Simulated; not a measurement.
Single-point calculation of C2HTe

- system: C2HTe, multiplicity 2, SMILES [C]1=C[Te]1
- method: UKS wB97M-V/def2-TZVPP

The geometry is a minimum found at another level. The geometry comes from this level: PBE0-D4/def2-TZVP.

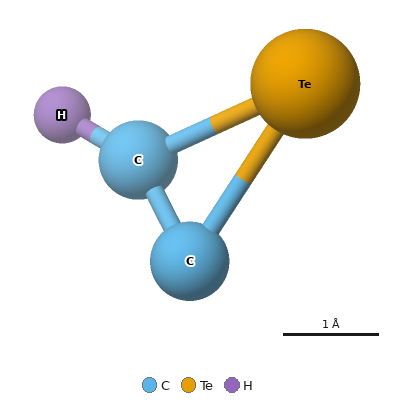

The input geometry (ball-and-stick view, seen at a tilt).

Input
```yaml
crystal:
  periodic: [false, false, false]
  atoms:
    - {symbol: C, position_ang: [-0.532977, -0.565853, 0.881429]}
    - {symbol: C, position_ang: [-0.346046, 0.193005, -0.160692]}
    - {symbol: Te, position_ang: [1.609721, -0.479243, 0.200001]}
    - {symbol: H, position_ang: [-0.730698, 0.852091, -0.920749]}
basis:
  gaussian: {orbitals: def2-TZVPP}
magnetization: {spin_polarized: true, initial_magnetization: 1}
hamiltonian: {xc: {name: wB97M-V}}
```

Hardware: 2 threads of Arm Neoverse V2, 23 GiB of memory available, shared host.

Launch command:
```bash
dft run in.yaml --threads 2 --pin off --events-out ev --progress --plain --max-ram 4352MiB
```

What the program printed
```
Functional definition: wB97M-V
  name "wB97M-V"
  cite "Mardirossian & Head-Gordon, J. Chem. Phys. 144, 214110 (2016) doi:10.1063/1.4952647"
  cite "Becke, J. Chem. Phys. 107, 8554 (1997) doi:10.1063/1.475007"
  cite "Vydrov & Van Voorhis, J. Chem. Phys. 133, 244103 (2010) doi:10.1063/1.3521275"
  # Of w^i u^j: cxij and so on, Table III.
  parameter omega = 0.3/bohr
  parameter cx = 0.15
  parameter cx01 = 1.007
  parameter cx10 = 0.259
  parameter css00 = 0.443
  parameter css04 = -1.437
  parameter css10 = -4.535
  parameter css20 = -3.390
  parameter css43 = 4.278
  parameter cos00 = 1.000
  parameter cos10 = 1.358
  parameter cos20 = 2.924
  parameter cos21 = -8.812
  parameter cos60 = -1.390
  parameter cos61 = 9.142
  parameter b = 6.0
  parameter c = 0.01
  gx(w, u) = 1 - cx + cx01*u + cx10*w
  gss(w, u) = css00 + css04*u^4 + css10*w + css20*w^2 + css43*w^4*u^3
  gos(w, u) = cos00 + cos10*w + (cos20 + cos21*u)*w^2 + (cos60 + cos61*u)*w^6
  exchange = spin_sum(e_x_unif_sr(omega)*gx(b97_w, b97_u_x)) + cx*exact_x_sr(omega) + exact_x_lr(omega)
  correlation = spin_sum(e_c_pw_mod_same_spin*gss(b97_w, b97_u_same))
      + integral(e_c_pw_mod_opposite_spin*gos(b97_w_opposite, b97_u_opposite)) + vv10(b, c)
830 factors; their error is unknown
179 factors; integrals over basis functions are off by at most 8.9e-5 eV
mean field evaluation 1: about -9375.3620 eV, gradient 2.7e1 eV
mean field evaluation 2: about -9373.8095 eV, gradient 3.1e1 eV
mean field evaluation 4: about -9379.0363 eV, gradient 1.3e0 eV
mean field evaluation 8: about -9379.0578 eV, gradient 1.4e-1 eV
mean field evaluation 16: about -9379.0978 eV, gradient 5.9e-3 eV
mean field evaluation 32: about -9379.0978 eV, gradient 5.7e-6 eV
mean field -9379.09779096 eV, -344.6754864370 hartree, gradient 5.7e-6 eV, S^2 0.753638; 1 other end points of the search recorded, 0 dependent functions left out
reference -9379.09782668 eV, -344.6754877498 hartree; 19, 18 occupied and 107, 108 virtual orbitals, 830 factors
Total energy: -9379.09782668 eV, -344.6754877498 hartree
```

Summary

```tsv
quantity	value
outcome	converged
total energy	−9379.0978 eV
⟨S²⟩	0.754
SCF solution under orbital rotations	stable
wall time	11 s (CPU time 20 s)
peak memory	0.38 GiB
```
